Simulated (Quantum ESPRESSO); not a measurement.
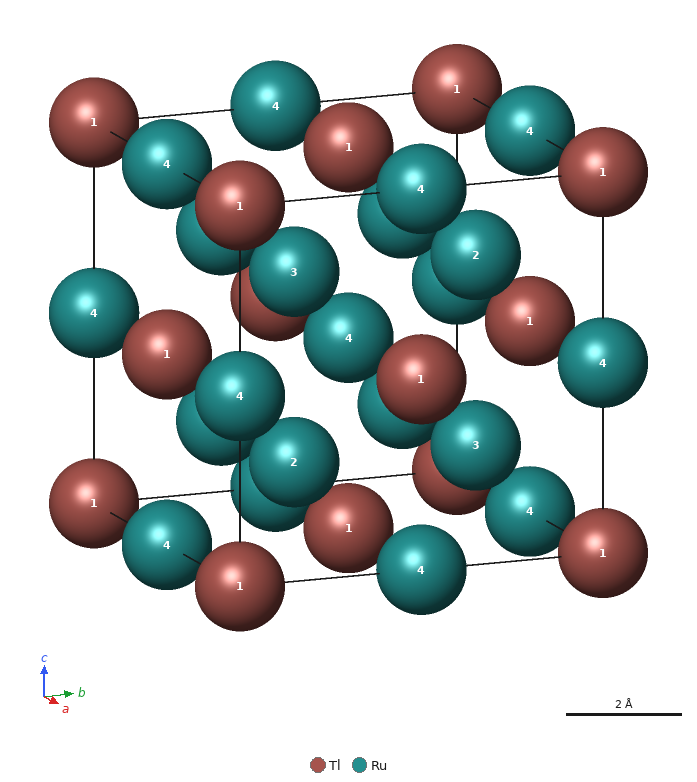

Fig. 1: The structure (spheres-only view of the cell 4 times as large as that of the calculation, set on its symmetry axes, seen slightly off an axis; atoms are numbered from 1 in the order of the input). An atom can appear more than once, as a periodic image.

# Run report: TlRu₃, single-point calculation

- system: TlRu₃ (4 atoms in the cell)
- method: Kohn-Sham DFT of a periodic cell, RPBE, PseudoDojo 0.4.1 SR LDA standard, no spin polarisation (Quantum ESPRESSO 7.5)

The structure was made by swapping elements on the sites of another compound; it need not be a known phase. The volume is scaled by 1.04.

### Input
```
&CONTROL
  calculation = 'scf'
  prefix = 'pwscf'
  outdir = './tmp'
  pseudo_dir = './pseudo'
  tprnfor = .true.
  tstress = .true.
  disk_io = 'nowf'
/
&SYSTEM
  ibrav = 0
  nat = 4
  ntyp = 2
  ecutwfc = 88
  nbnd = 41
  input_dft = 'rpbe'
  occupations = 'smearing'
  smearing = 'mv'
  degauss = 0.01469973
/
&ELECTRONS
  conv_thr = 8d-10
  electron_maxstep = 120
  mixing_beta = 0.5
/
ATOMIC_SPECIES
Tl   204.3800 Tl.upf
Ru   101.0700 Ru.upf
CELL_PARAMETERS angstrom
   0.0000000000    3.4074380111    3.4074380111
   3.4074380111    0.0000000000    3.4074380111
   3.4074380111    3.4074380111    0.0000000000
ATOMIC_POSITIONS crystal
Tl     0.0000000000    0.0000000000    0.0000000000
Ru     0.7500000000    0.7500000000    0.7500000000
Ru     0.2500000000    0.2500000000    0.2500000000
Ru     0.5000000000    0.5000000000    0.5000000000
K_POINTS automatic
6 6 6 0 0 0
```

Launched with:
```bash
OMP_NUM_THREADS=1 pw.x -in pw.in > pw.out
```

### The program's output
```
This program is part of the open-source Quantum ESPRESSO suite
     for quantum simulation of materials; please cite
         "P. Giannozzi et al., J. Phys.:Condens. Matter 21 395502 (2009);
         "P. Giannozzi et al., J. Phys.:Condens. Matter 29 465901 (2017);
         "P. Giannozzi et al., J. Chem. Phys. 152 154105 (2020);
          URL
     in publications or presentations arising from this work. More details at

     IMPORTANT: XC functional enforced from input :
     Exchange-correlation= RPBE
                           (   1   4  44   4   0   0   0)
     Any further DFT definition will be discarded
     Please, verify this is what you really want

     Message from routine setup:
     using ibrav=0 with symmetry is DISCOURAGED, use correct ibrav instead

     G-vector sticks info
     --------------------
     sticks:   dense  smooth     PW     G-vecs:    dense   smooth      PW
     Sum        2017    2017    583                59535    59535    9089

     Using Slab Decomposition

     bravais-lattice index     =            0
     lattice parameter (alat)  =       9.1063  a.u.
     unit-cell volume          =     533.9622 (a.u.)^3
     number of atoms/cell      =            4
     number of atomic types    =            2
     number of electrons       =        61.00
     number of Kohn-Sham states=           41
     kinetic-energy cutoff     =      88.0000  Ry
     charge density cutoff     =     352.0000  Ry
     scf convergence threshold =      8.0E-10
     mixing beta               =       0.5000
     number of iterations used =            8  plain     mixing
     Exchange-correlation= RPBE
                           (   1   4  44   4   0   0   0)

     celldm(1)=   9.106297  celldm(2)=   0.000000  celldm(3)=   0.000000
     celldm(4)=   0.000000  celldm(5)=   0.000000  celldm(6)=   0.000000

     crystal axes: (cart. coord. in units of alat)
               a(1) = (   0.000000   0.707107   0.707107 )
               a(2) = (   0.707107   0.000000   0.707107 )
               a(3) = (   0.707107   0.707107   0.000000 )

     reciprocal axes: (cart. coord. in units 2 pi/alat)
               b(1) = ( -0.707107  0.707107  0.707107 )
               b(2) = (  0.707107 -0.707107  0.707107 )
               b(3) = (  0.707107  0.707107 -0.707107 )

     PseudoPot. # 1 for Tl read from file:
     Tl.upf
     Pseudo is Norm-conserving + core correction, Zval = 13.0
     Generated using ONCVPSP code by D. R. Hamann
     Using radial grid of 1936 points,  6 beta functions with:
                l(1) =   0
                l(2) =   0
                l(3) =   1
                l(4) =   1
                l(5) =   2
                l(6) =   2

     PseudoPot. # 2 for Ru read from file:
     Ru.upf
     Pseudo is Norm-conserving + core correction, Zval = 16.0
     Generated using ONCVPSP code by D. R. Hamann
     Using radial grid of 1548 points,  6 beta functions with:
                l(1) =   0
                l(2) =   0
                l(3) =   1
                l(4) =   1
                l(5) =   2
                l(6) =   2

     atomic species   valence    mass     pseudopotential
     Tl               13.00   204.38000     Tl( 1.00)
     Ru               16.00   101.07000     Ru( 1.00)

     48 Sym. Ops., with inversion, found

   Cartesian axes

     site n.     atom                  positions (alat units)
         1        Tl     tau(   1) = (   0.0000000   0.0000000   0.0000000  )
         2        Ru     tau(   2) = (   1.0606602   1.0606602   1.0606602  )
         3        Ru     tau(   3) = (   0.3535534   0.3535534   0.3535534  )
         4        Ru     tau(   4) = (   0.7071068   0.7071068   0.7071068  )

     number of k points=    16  Marzari-Vanderbilt smearing, width (Ry)=  0.0147
                       cart. coord. in units 2pi/alat
        k(    1) = (   0.0000000   0.0000000   0.0000000), wk =   0.0092593
        k(    2) = (   0.1178511   0.1178511  -0.1178511), wk =   0.0740741
        k(    3) = (   0.2357023   0.2357023  -0.2357023), wk =   0.0740741
        k(    4) = (  -0.3535534  -0.3535534   0.3535534), wk =   0.0370370
        k(    5) = (   0.2357023   0.0000000  -0.0000000), wk =   0.0555556
        k(    6) = (   0.3535534   0.1178511  -0.1178511), wk =   0.2222222
        k(    7) = (  -0.2357023  -0.4714045   0.4714045), wk =   0.2222222
        k(    8) = (  -0.1178511  -0.3535534   0.3535534), wk =   0.2222222
        k(    9) = (   0.0000000  -0.2357023   0.2357023), wk =   0.1111111
        k(   10) = (   0.4714045   0.0000000  -0.0000000), wk =   0.0555556
        k(   11) = (  -0.1178511  -0.5892557   0.5892557), wk =   0.2222222
        k(   12) = (  -0.0000000  -0.4714045   0.4714045), wk =   0.1111111
        k(   13) = (  -0.7071068   0.0000000   0.0000000), wk =   0.0277778
        k(   14) = (  -0.2357023  -0.4714045   0.7071068), wk =   0.2222222
        k(   15) = (  -0.1178511  -0.3535534   0.5892557), wk =   0.2222222
        k(   16) = (  -0.7071068   0.2357023   0.0000000), wk =   0.1111111

     Dense  grid:    59535 G-vectors     FFT dimensions: (  60,  60,  60)

     Initial potential from superposition of free atoms

     starting charge      60.9948, renormalised to      61.0000
     Starting wfcs are   39 randomized atomic wfcs +    2 random wfcs

     Self-consistent Calculation

     iteration #  1     ecut=    88.00 Ry     beta= 0.50
     Davidson diagonalization with overlap
     ethr =  1.00E-02,  avg # of iterations =  3.7

     Threshold (ethr) on eigenvalues was too large:
     Diagonalizing with lowered threshold

     Davidson diagonalization with overlap
     ethr =  3.32E-04,  avg # of iterations =  2.3

     total energy              =    -729.21185938 Ry
     estimated scf accuracy    <       0.21357263 Ry

     iteration #  2     ecut=    88.00 Ry     beta= 0.50
     Davidson diagonalization with overlap
     ethr =  3.50E-04,  avg # of iterations =  2.0

     total energy              =    -729.16847665 Ry
     estimated scf accuracy    <       0.41932653 Ry

     iteration #  3     ecut=    88.00 Ry     beta= 0.50
     Davidson diagonalization with overlap
     ethr =  3.50E-04,  avg # of iterations =  2.0

     total energy              =    -729.12962177 Ry
     estimated scf accuracy    <       2.77401008 Ry

     iteration #  4     ecut=    88.00 Ry     beta= 0.50
     Davidson diagonalization with overlap
     ethr =  3.50E-04,  avg # of iterations =  1.9

     total energy              =    -729.26730490 Ry
     estimated scf accuracy    <       0.01577391 Ry

     iteration #  5     ecut=    88.00 Ry     beta= 0.50
     Davidson diagonalization with overlap
     ethr =  2.59E-05,  avg # of iterations =  2.1

     total energy              =    -729.26821793 Ry
     estimated scf accuracy    <       0.00265347 Ry

     iteration #  6     ecut=    88.00 Ry     beta= 0.50
     Davidson diagonalization with overlap
     ethr =  4.35E-06,  avg # of iterations =  1.6

     total energy              =    -729.26836625 Ry
     estimated scf accuracy    <       0.00002285 Ry

     iteration #  7     ecut=    88.00 Ry     beta= 0.50
     Davidson diagonalization with overlap
     ethr =  3.75E-08,  avg # of iterations =  3.4

     total energy              =    -729.26837096 Ry
     estimated scf accuracy    <       0.00000192 Ry

     iteration #  8     ecut=    88.00 Ry     beta= 0.50
     Davidson diagonalization with overlap
     ethr =  3.15E-09,  avg # of iterations =  2.0

     total energy              =    -729.26837111 Ry
     estimated scf accuracy    <       0.00000014 Ry

     iteration #  9     ecut=    88.00 Ry     beta= 0.50
     Davidson diagonalization with overlap
     ethr =  2.35E-10,  avg # of iterations =  2.2

     total energy              =    -729.26837114 Ry
     estimated scf accuracy    <          6.9E-09 Ry

     iteration # 10     ecut=    88.00 Ry     beta= 0.50
     Davidson diagonalization with overlap
     ethr =  1.13E-11,  avg # of iterations =  3.1

     total energy              =    -729.26837114 Ry
     estimated scf accuracy    <          1.8E-09 Ry

     iteration # 11     ecut=    88.00 Ry     beta= 0.50
     Davidson diagonalization with overlap
     ethr =  2.94E-12,  avg # of iterations =  1.1

     End of self-consistent calculation

          k = 0.0000 0.0000 0.0000 (  7391 PWs)   bands (ev):

   -57.2361 -57.0881 -57.0855 -27.2607 -27.2607 -27.2607 -27.1241 -27.1241
   -27.1241 -27.0540 -27.0540 -27.0540   4.0654   4.0654   4.0654   4.1269
     4.1269   6.9573  12.3603  12.3603  12.3603  12.3814  12.3814  13.2273
    13.2273  13.2273  15.2720  15.2720  15.3706  15.3706  15.3706  15.4766
    15.4766  16.9882  20.5524  20.5524  20.5524  21.8615  21.9450  21.9450
    21.9450

          k = 0.1179 0.1179-0.1179 (  7495 PWs)   bands (ev):

   -57.2354 -57.0884 -57.0859 -27.2647 -27.2647 -27.2619 -27.1195 -27.1195
   -27.1125 -27.0649 -27.0547 -27.0547   4.0593   4.0675   4.0675   4.1357
     4.1357   7.2270  12.0597  12.1595  12.1595  12.7470  12.7470  13.2230
    13.2230  13.2588  14.7699  15.0311  15.0311  15.2399  15.2399  15.5594
    15.5594  17.3202  19.3880  20.4268  20.4268  21.2462  21.5364  21.5364
    22.3735

          k = 0.2357 0.2357-0.2357 (  7423 PWs)   bands (ev):

   -57.2340 -57.0887 -57.0870 -27.2719 -27.2719 -27.2597 -27.1108 -27.1108
   -27.0986 -27.0817 -27.0562 -27.0562   4.0472   4.0713   4.0713   4.1538
     4.1538   7.9149  11.4520  12.1922  12.1922  12.8437  12.8437  12.9429
    13.4955  13.4955  14.2932  14.5208  14.5208  15.1904  15.1904  15.4658
    15.4658  16.8638  18.3191  20.2778  20.2778  21.0897  21.0897  21.7957
    23.5489

          k =-0.3536-0.3536 0.3536 (  7456 PWs)   bands (ev):

   -57.2333 -57.0887 -57.0877 -27.2752 -27.2752 -27.2563 -27.1068 -27.1066
   -27.1066 -27.0773 -27.0570 -27.0570   4.0417   4.0731   4.0731   4.1630
     4.1630   8.4205  10.9195  12.2746  12.2746  12.7734  12.7996  12.7996
    13.7257  13.7257  14.2502  14.2502  14.5308  15.1699  15.1699  15.3641
    15.3641  15.7923  18.4383  20.2862  20.2862  20.8512  20.8512  21.8919
    26.4388

          k = 0.2357 0.0000-0.0000 (  7487 PWs)   bands (ev):

   -57.2352 -57.0885 -57.0860 -27.2697 -27.2697 -27.2549 -27.1150 -27.1150
   -27.1136 -27.0708 -27.0542 -27.0542   4.0514   4.0712   4.0712   4.1335
     4.1406   7.3129  11.5944  12.5075  12.5208  12.5208  12.7940  13.0305
    13.3945  13.3945  14.8950  14.9037  14.9037  15.0671  15.2926  15.4652
    15.5700  17.2109  19.4790  19.4790  19.8732  20.8407  22.0771  22.0771
    22.8149

          k = 0.3536 0.1179-0.1179 (  7450 PWs)   bands (ev):

   -57.2340 -57.0889 -57.0868 -27.2772 -27.2747 -27.2533 -27.1074 -27.1061
   -27.0995 -27.0879 -27.0559 -27.0555   4.0414   4.0724   4.0759   4.1410
     4.1565   7.8468  11.2937  12.4533  12.4989  12.7582  12.8108  13.1874
    13.2852  13.6791  14.2745  14.3977  14.6970  14.9778  15.2433  15.4153
    15.5331  17.2325  17.7607  18.6836  19.5975  21.5896  22.1564  22.7227
    23.7538

          k =-0.2357-0.4714 0.4714 (  7439 PWs)   bands (ev):

   -57.2330 -57.0888 -57.0879 -27.2799 -27.2739 -27.2571 -27.1128 -27.1014
   -27.0987 -27.0780 -27.0589 -27.0575   4.0421   4.0675   4.0770   4.1510
     4.1672   8.4298  11.1652  12.1467  12.4997  12.7137  12.7726  12.9857
    13.5971  13.8801  14.0554  14.1929  14.5915  15.0563  15.1112  15.3775
    15.4333  15.9156  17.6588  18.5386  19.4553  21.9097  22.7862  23.7251
    23.9157

          k =-0.1179-0.3536 0.3536 (  7442 PWs)   bands (ev):

   -57.2333 -57.0888 -57.0877 -27.2755 -27.2718 -27.2626 -27.1091 -27.1054
   -27.0971 -27.0814 -27.0579 -27.0571   4.0479   4.0657   4.0738   4.1534
     4.1618   8.2775  11.3083  12.2489  12.3472  12.6890  12.8327  12.9661
    13.6239  13.6751  14.0782  14.2770  14.4135  14.9681  15.1498  15.3757
    15.6709  16.3567  17.7637  19.0054  19.2602  21.6358  22.6417  23.3474
    24.3482

          k = 0.0000-0.2357 0.2357 (  7443 PWs)   bands (ev):

   -57.2345 -57.0887 -57.0866 -27.2708 -27.2678 -27.2626 -27.1145 -27.1080
   -27.1025 -27.0804 -27.0565 -27.0543   4.0526   4.0691   4.0697   4.1458
     4.1461   7.6335  11.6133  12.0534  12.6299  12.7239  13.0037  13.0911
    13.1732  13.3975  14.4244  14.4976  14.7388  15.0606  15.2322  15.4050
    15.7309  17.5463  18.3742  19.2954  19.8319  21.2060  21.8940  22.8190
    23.0040

          k = 0.4714 0.0000-0.0000 (  7415 PWs)   bands (ev):

   -57.2333 -57.0894 -57.0871 -27.2854 -27.2854 -27.2390 -27.1086 -27.0967
   -27.0967 -27.0927 -27.0566 -27.0566   4.0216   4.0823   4.0823   4.1286
     4.1680   8.1391  11.0250  12.5177  12.8030  12.8030  12.8470  13.0183
    14.0744  14.0744  14.1517  14.1517  14.5690  14.6812  15.1621  15.3123
    15.4423  16.4546  17.3548  17.3548  19.1065  20.6109  24.3245  24.3245
    24.8353

          k =-0.1179-0.5893 0.5893 (  7440 PWs)   bands (ev):

   -57.2325 -57.0894 -57.0878 -27.2885 -27.2860 -27.2390 -27.1248 -27.0912
   -27.0862 -27.0821 -27.0612 -27.0590   4.0200   4.0788   4.0842   4.1282
     4.1766   8.5141  11.2417  12.1594  12.7102  12.8110  13.0417  13.1119
    13.6667  13.8861  14.1544  14.2719  14.7601  14.7678  15.0007  15.2752
    15.5620  16.0353  16.2517  16.8017  19.4389  21.4174  24.2162  25.0548
    26.1084

          k =-0.0000-0.4714 0.4714 (  7462 PWs)   bands (ev):

   -57.2325 -57.0887 -57.0885 -27.2838 -27.2768 -27.2546 -27.1237 -27.0955
   -27.0854 -27.0734 -27.0655 -27.0595   4.0405   4.0635   4.0802   4.1404
     4.1731   8.5800  11.6966  11.8165  12.5301  12.6790  12.7693  13.2494
    13.6352  13.8218  13.9873  14.1916  14.4558  14.8070  14.9754  15.5755
    15.7828  15.8100  16.3922  17.4747  19.4825  23.3321  23.8069  23.9989
    24.5269

          k =-0.7071 0.0000 0.0000 (  7440 PWs)   bands (ev):

   -57.2323 -57.0898 -57.0876 -27.2926 -27.2926 -27.2266 -27.1319 -27.0859
   -27.0859 -27.0822 -27.0602 -27.0602   4.0057   4.0875   4.0875   4.1172
     4.1817   8.5786  11.2522  12.2430  12.6114  12.9631  12.9631  13.1241
    13.7691  13.7691  14.2123  14.7879  14.9308  15.0499  15.1181  15.1181
    15.4310  15.8243  15.8243  16.0242  19.1021  20.6012  26.3066  26.4269
    26.4269

          k =-0.2357-0.4714 0.7071 (  7442 PWs)   bands (ev):

   -57.2330 -57.0891 -57.0876 -27.2845 -27.2749 -27.2530 -27.1142 -27.0986
   -27.0898 -27.0866 -27.0584 -27.0580   4.0370   4.0681   4.0807   4.1402
     4.1681   8.3197  11.2526  12.2944  12.5733  12.6633  12.9680  13.2531
    13.4147  13.8734  14.0098  14.1405  14.5498  14.7752  15.1972  15.3910
    15.6236  16.6882  16.9870  17.1600  20.1977  21.9031  22.1556  24.6352
    24.6770

          k =-0.1179-0.3536 0.5893 (  7448 PWs)   bands (ev):

   -57.2325 -57.0887 -57.0885 -27.2884 -27.2655 -27.2616 -27.1236 -27.0925
   -27.0881 -27.0744 -27.0643 -27.0598   4.0469   4.0538   4.0835   4.1404
     4.1732   8.5847  11.5146  11.8943  12.5640  12.7537  12.9174  13.1810
    13.4903  13.9010  14.0466  14.0935  14.6189  14.8427  15.0877  15.4921
    15.4982  15.8096  16.6649  16.9068  20.4924  22.0499  23.7713  23.9953
    24.9402

          k =-0.7071 0.2357 0.0000 (  7434 PWs)   bands (ev):

   -57.2323 -57.0892 -57.0882 -27.2932 -27.2776 -27.2450 -27.1300 -27.0850
   -27.0832 -27.0776 -27.0651 -27.0616   4.0268   4.0677   4.0878   4.1289
     4.1784   8.6317  11.5007  11.9587  12.5688  12.9810  12.9956  13.2235
    13.5724  13.8368  13.9621  14.4729  14.7007  14.7290  15.1089  15.3645
    15.5478  15.8991  15.9982  16.0595  20.3197  21.8124  23.8304  24.4905
    26.7135

     the Fermi energy is    15.1758 ev

!    total energy              =    -729.26837114 Ry
     estimated scf accuracy    <          2.0E-10 Ry
     smearing contrib. (-TS)   =      -0.00157434 Ry
     internal energy E=F+TS    =    -729.26679679 Ry

     The total energy is F=E-TS. E is the sum of the following terms:
     one-electron contribution =    -193.10661777 Ry
     hartree contribution      =     132.56989168 Ry
     xc contribution           =    -141.04335597 Ry
     ewald contribution        =    -527.68671473 Ry

     convergence has been achieved in  11 iterations

     Forces acting on atoms (cartesian axes, Ry/au):

     atom    1 type  1   force =    -0.00000000   -0.00000000    0.00000000
     atom    2 type  2   force =     0.00000000   -0.00000000   -0.00000000
     atom    3 type  2   force =     0.00000000    0.00000000    0.00000000
     atom    4 type  2   force =     0.00000000    0.00000000   -0.00000000

     Total force =     0.000000     Total SCF correction =     0.000000

     Computing stress (Cartesian axis) and pressure

          total   stress  (Ry/bohr**3)                   (kbar)     P=     -226.71
  -0.00154117  -0.00000000  -0.00000000         -226.71       -0.00       -0.00
  -0.00000000  -0.00154117   0.00000000           -0.00     -226.71        0.00
  -0.00000000   0.00000000  -0.00154117           -0.00        0.00     -226.71

=------------------------------------------------------------------------------=
   JOB DONE.
=------------------------------------------------------------------------------=
```

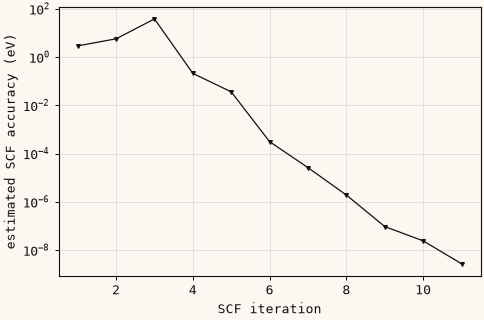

Fig. 2: Convergence of the self-consistent field: estimated SCF accuracy against the iteration. The field takes 11 iterations in all.

### Summary

| quantity | value |
| --- | --- |
| outcome | converged |
| space group (tolerance 0.01 Å) | Fm-3m (225) |
| electrons treated | 61 |
| free energy | −9922.2017 eV |
| Fermi energy | 15.176 eV |
| gap on the k-point mesh | none (metallic) |
| pressure | −22.67 GPa |
| largest force (length of the vector) | under 0.001 eV/Å |
| hardware | 1 thread of AMD EPYC (Zen 4), 16 GiB of memory available, shared host |
| wall time | 52 s |
| peak memory | 0.18 GiB |

### Notes

Further notes kept with the run: potentials made for another functional. Points of doubt noted for this run: potentials made for another functional. Spin–orbit coupling is left out, which matters for Tl. The cell is under a tension of 23 GPa at this level, so it is not at its equilibrium volume.
